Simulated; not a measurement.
**Sr$_{2}$ZnMoO$_{6}$: single-point calculation**

Sr$_{2}$ZnMoO$_{6}$ (Fm-3m, 10 atoms in the cell), computed with DFT, PBE, plane waves, PAW, no spin polarisation.

The structure derives from an entry of the Crystallography Open Database. The geometry comes from this level: PBE. It belongs to a series of runs on one base structure; here: volume -3%. Figures and captions count atoms from 1; the log counts them from 0 in places.

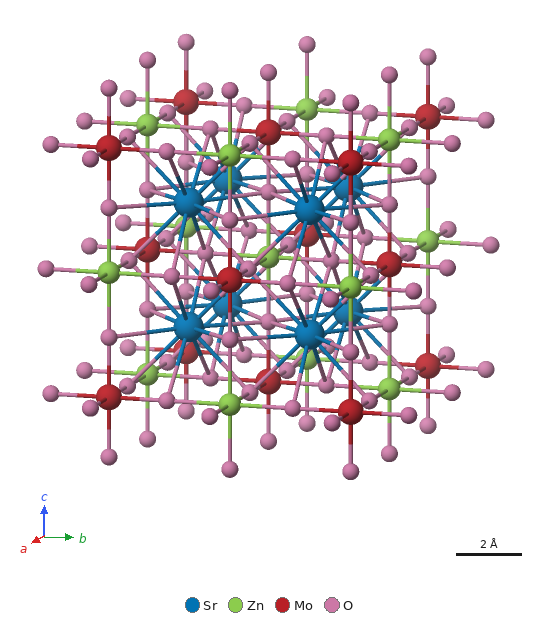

*The input geometry (ball-and-stick view of the cell 4 times as large as that of the calculation, set on its symmetry axes, seen slightly off an axis; bonded neighbours outside the cell are drawn too). An atom can appear more than once, as a periodic image.*

**The input**
```yaml
crystal:
  lattice:
    - [0.0, 3.9629676692, 3.9629676692]
    - [3.9629676692, 0.0, 3.9629676692]
    - [3.9629676692, 3.9629676692, 0.0]
  atoms:
    - { symbol: Sr, position: [0.25, 0.25, 0.25] }
    - { symbol: Sr, position: [0.75, 0.75, 0.75] }
    - { symbol: Zn, position: [0.5, 0.5, 0.5] }
    - { symbol: Mo, position: [0.0, 0.0, 0.0] }
    - { symbol: O, position: [0.7600806519, 0.2399193481, 0.2399193481] }
    - { symbol: O, position: [0.2399193481, 0.7600806519, 0.2399193481] }
    - { symbol: O, position: [0.2399193481, 0.7600806519, 0.7600806519] }
    - { symbol: O, position: [0.7600806519, 0.2399193481, 0.7600806519] }
    - { symbol: O, position: [0.2399193481, 0.2399193481, 0.7600806519] }
    - { symbol: O, position: [0.7600806519, 0.7600806519, 0.2399193481] }
kpoints:
  mp_grid: { grid: [4, 4, 4] }
hamiltonian:
  xc: pbe
scf:
  occupations: { method: fixed }
  n_extra_bands: 6
output:
  forces: true
  stress: true
  eigenvalues: true
```

Hardware: 2 threads of Arm Neoverse V2, 24 GiB of memory available, shared host.

Command:
```bash
dft run input.yaml --threads 2 --pin off --max-ram 3686MiB --backend cpu --events-out ev --progress --plain --runs-dir out
```

**Log**
```
scf.n_extra_bands = 6 over 41 filled bands (N_el = 82.0): the run solves 47 bands
Engine: dft, aarch64-unknown-linux-gnu
Pseudopotentials: kind: paw
Pseudopotential: Sr, paw, valence charge 10, recommended cutoff 420 eV (normal), Sr.paw
Pseudopotential: Zn, paw, valence charge 12, recommended cutoff 420 eV (normal), Zn.paw
Pseudopotential: Mo, paw, valence charge 14, recommended cutoff 420 eV (normal), Mo.paw
Pseudopotential: O, paw, valence charge 6, recommended cutoff 420 eV (normal), O.paw
Functional definition: PBE
  parameter kappa = 0.804
  parameter beta = 0.06672455060314922
  exchange = pbe_x(kappa = kappa, mu = beta*pi^2/3)
  correlation = pbe_c(beta = beta)
Crystal: 10 atoms, lattice volume = 124.478 Å³
Basis set: ecut = 420 eV, 2421 PW (Γ), exchange–correlation on 80×80×80 points (8 copies of the dense FFT grid, shifted against one another)
Bands: 47, of which v1, the nominal top of the filled ones, is band 41 counted from 1 (40 counted from 0)
Symmetry: 48 space group operations
Space group: Fm-3m (ITA 225), of the structure as read, at distance tolerance 5.0e-5 Å
k-points: 8 of 64
Non-local potential: Sr, projectors of the file, l = 0: 3, l = 1: 2, l = 2: 2
Non-local potential: Zn, projectors of the file, l = 0: 2, l = 1: 2, l = 2: 3, l = 3: 1
Non-local potential: Mo, projectors of the file, l = 0: 3, l = 1: 2, l = 2: 2, l = 3: 1
Non-local potential: O, projectors of the file, l = 0: 2, l = 1: 2, l = 2: 1
PAW form: soft (Blöchl's): semilocal exchange-correlation on the pseudo side does not see the compensation charge
PAW one-centre angular grid: Sr, 110 points (default); XC on 64 Gauss nodes
PAW one-centre angular grid: Zn, 590 points (default); XC on 64 Gauss nodes
PAW one-centre angular grid: Mo, 590 points (default); XC on 64 Gauss nodes
PAW one-centre angular grid: O, 110 points (default); XC on 64 Gauss nodes
Initial density: superposition of atomic densities (neutral atoms: chi_scale 0, normalization atom), corrected by the library's trained network
Initial wavefunctions: pseudopotential atomic-orbital guess
Functional: x = pbe(κ = 0.804, μ = 0.2195149727645171), c = pbe(β = 0.06672455060314922)
SCF iter   1: F=—  HF=-18776.473623 eV  |F-HF|=—  |Δ(HF+E_count)|=         —  Δρ=2.02e-3  dr2=9.14e-3  ethr=1.77e-3  ⟨swp⟩=5.4  Hψ=1514  notcnv=0  defer=23
preconditioner: auto → Resta (q_TF=auto, 2.545 Å⁻¹)  ε∞=6.4  [insulator: Δε(μ)=2.212 eV  Ē_g=12.008 eV  n_scr=26 (ndim 8)  ℏωp=27.8 eV  f_vac=0.002  ε∞_Penn≈6.4]
SCF iter   2: F=—  HF=-18776.473610 eV  |F-HF|=—  |Δ(HF+E_count)|=   1.29e-5  Δρ=9.81e-4  dr2=8.94e-4  ethr=1.11e-5  ⟨swp⟩=2.8  Hψ=798  notcnv=0  defer=27
SCF iter   3: F=—  HF=-18776.473646 eV  |F-HF|=—  |Δ(HF+E_count)|=   3.62e-5  Δρ=4.62e-4  dr2=2.80e-4  ethr=1.09e-6  ⟨swp⟩=2.0  Hψ=635  notcnv=0  defer=27
SCF iter   4: F=—  HF=-18776.473674 eV  |F-HF|=—  |Δ(HF+E_count)|=   2.77e-5  Δρ=1.64e-4  dr2=3.02e-5  ethr=3.42e-7  ⟨swp⟩=2.0  Hψ=524  notcnv=0  defer=24
SCF iter   5: F=—  HF=-18776.473641 eV  |F-HF|=—  |Δ(HF+E_count)|=   3.28e-5  Δρ=4.69e-5  dr2=3.44e-6  ethr=3.68e-8  ⟨swp⟩=2.1  Hψ=558  notcnv=0  defer=22
SCF iter   6: F=—  HF=-18776.473640 eV  |F-HF|=—  |Δ(HF+E_count)|=   1.38e-6  Δρ=2.93e-5  dr2=8.49e-7  ethr=4.20e-9  ⟨swp⟩=2.0  Hψ=542  notcnv=0  defer=22
SCF iter   7: F=—  HF=-18776.473640 eV  |F-HF|=—  |Δ(HF+E_count)|=   3.08e-8  Δρ=8.50e-6  dr2=1.27e-7  ethr=1.04e-9  ⟨swp⟩=2.0  Hψ=533  notcnv=0  defer=22
SCF iter   8: F=-18776.473640 eV  HF=-18776.473640 eV  |F-HF|=3.51e-9  |Δ(HF+E_count)|=   2.92e-8  Δρ=2.09e-6  dr2=5.99e-9  ethr=1.22e-10  ⟨swp⟩=14.2  Hψ=2003  notcnv=0
SCF 1 converged in 8 iterations: F = -18776.473640 eV  dr2 = 5.99e-9
  greatest PAW one-centre occupation: 0.998 electrons in one spin orbital (limit 2), on the Mo atom at site 3 (counted from 0), in its partial waves of l = 0
SCF converged after 8 iterations
Free energy (F): -18776.473640 eV
Harris-Foulkes:  -18776.473640 eV  (|F-HF|=3.51e-9)
Internal energy: -18776.473640 eV  (E = F + TS)
E sigma→0 (E₀):  -18776.473640 eV
Fermi energy:    9.725595 eV
--- Per-component energies (eV) ---
  E_band       = -193.667289
  E_kinetic    = 2117.496479
  E_local      = -5982.264754  (includes V_loc(G=0)·N_el)
  E_nonlocal   = 1450.978800
  E_hartree    = 2119.184478
  E_xc         = -1113.046594
  E_vxc        = -1174.220121  (∫ρ·V_xc dr)
  E_paw        = -11370.976998  (= ΣΔE_a)
  E_vpaw       = -844.038939  (= ΣTr[D̂ρ^β])
  E_aug_tail   = 0.014176  (compensation charges beyond the density's cutoff)
  E_ewald      = -5997.859227
  E_smearing   = -0.000000  (= −TS)
  E_closure    = -0.000000  (closes the sum)
  Σ components = -18776.473640   (vs F -18776.473640, Δ=0.00e0)
--- Forces (eV/Å), atoms counted from 1 ---
  atom   1  Sr    -0.00000000     0.00000000     0.00000000
  atom   2  Sr    -0.00000000    -0.00000000     0.00000000
  atom   3  Zn     0.00000000    -0.00000000    -0.00000000
  atom   4  Mo    -0.00000000    -0.00000000    -0.00000000
  atom   5  O      0.35904385    -0.00000000    -0.00000000
  atom   6  O      0.00000000     0.35904385     0.00000000
  atom   7  O     -0.35904385     0.00000000    -0.00000000
  atom   8  O     -0.00000000    -0.35904385     0.00000000
  atom   9  O      0.00000000    -0.00000000     0.35904385
  atom  10  O      0.00000000    -0.00000000    -0.35904385
  max |Σ_I F_I| component: 2.22e-16 eV/Å
--- Stress (GPa, compression-positive) ---
        5.192684       0.000000      -0.000000
       -0.000000       5.192684      -0.000000
        0.000000      -0.000000       5.192684
  P = ⅓ Tr σ = 5.1927 GPa (51.927 kbar)
--- Band table (eV; the first three rows and the last of 8) ---
  k-point 0: bands = ["-52.1686", "-26.3200", "-26.3200", "-26.3200", "-23.4139", "-23.3652", "-7.9900", "-7.1416", "-7.1416", "-6.5807", "-6.5807", "-6.5807", "-5.6093", "-5.6093", "-5.6093", "-5.3860", "-5.3860", "-5.3860", "3.9464", "4.0025", "4.0025", "4.8307", "4.8307", "4.8307", "6.1286", "6.1286", "6.1286", "6.4762", "6.4762", "6.4762", "7.4094", "7.4094", "8.3415", "8.3415", "8.3415", "8.9192", "8.9192", "8.9192", "9.5071", "9.5071", "9.5071", "12.1091", "12.1091", "12.1091", "14.9053", "14.9053", "15.0706"]
  k-point 1: bands = ["-52.1686", "-26.3209", "-26.3201", "-26.3201", "-23.4052", "-23.3716", "-7.9657", "-7.2400", "-7.2400", "-7.0051", "-6.5950", "-6.5950", "-5.4803", "-5.4803", "-5.3395", "-5.3395", "-5.2631", "-5.2197", "4.1958", "4.1958", "4.3547", "4.8199", "4.9583", "4.9583", "5.6355", "5.7095", "5.7095", "5.9528", "5.9528", "6.4185", "7.7655", "7.7655", "8.0791", "8.0791", "8.1514", "8.4770", "9.1067", "9.1067", "9.3401", "9.3646", "9.3646", "12.1501", "12.2629", "12.2629", "15.5929", "15.5929", "15.9211"]
  k-point 2: bands = ["-52.1686", "-26.3218", "-26.3202", "-26.3202", "-23.3884", "-23.3862", "-7.8769", "-7.3808", "-7.3251", "-7.3251", "-6.6094", "-6.6094", "-5.3800", "-5.3800", "-5.2768", "-5.2768", "-5.0595", "-5.0179", "4.6299", "4.6299", "4.6920", "4.9859", "4.9878", "4.9878", "5.3201", "5.3201", "5.4257", "5.4257", "5.4569", "6.0315", "7.4013", "7.8387", "7.8387", "8.0772", "8.0772", "8.7073", "8.7441", "8.7441", "9.0783", "9.7256", "9.7256", "12.1671", "12.3493", "12.3493", "16.6336", "16.6336", "16.7744"]
  k-point 7: bands = ["-52.1686", "-26.3212", "-26.3212", "-26.3204", "-23.3865", "-23.3865", "-7.9338", "-7.8072", "-7.1910", "-6.8440", "-6.8440", "-6.7650", "-5.3274", "-5.3198", "-5.1582", "-5.1582", "-5.0102", "-4.9526", "3.4855", "4.1881", "4.7729", "4.7729", "4.9648", "5.0131", "5.3764", "5.5698", "5.5944", "5.5944", "7.0662", "7.0662", "7.5455", "7.5455", "7.6112", "7.8320", "8.1477", "8.1477", "8.2133", "8.6156", "8.9829", "9.0505", "9.0505", "12.3360", "12.3360", "12.8686", "15.0899", "17.0734", "17.1168"]
```

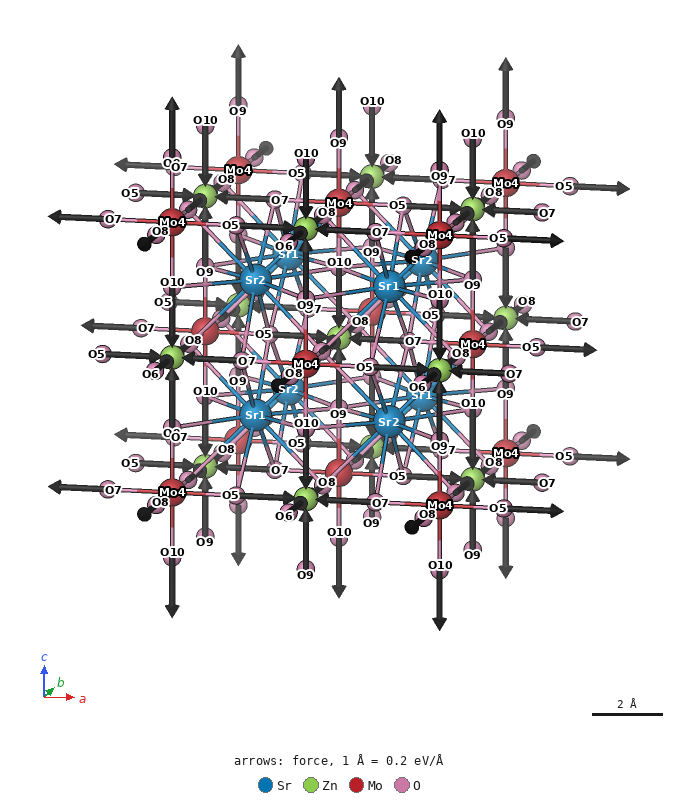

*Forces on the atoms as black arrows (ball-and-stick view of the cell 4 times as large as that of the calculation, set on its symmetry axes, seen slightly off an axis; bonded neighbours outside the cell are drawn too; atoms are numbered from 1 in the order of the input).*

The largest act on all 6 O atoms (0.36 eV/Å). The geometry is not a stationary point of this energy.

**Summary**

```tsv
quantity	value
outcome	converged
space group (tolerance 0.01 Å)	Fm-3m (225)
electrons treated	82
free energy	−18776.4736 eV
Fermi energy	9.726 eV
gap on the k-point mesh	2.15 eV
pressure	5.19 GPa
largest force (length of the vector)	0.359 eV/Å
wall time	1.8 s (CPU time 3.4 s)
peak memory	0.42 GiB
```

**Notes**

The cell is under a pressure of 5.2 GPa at this level, so it is not at its equilibrium volume.
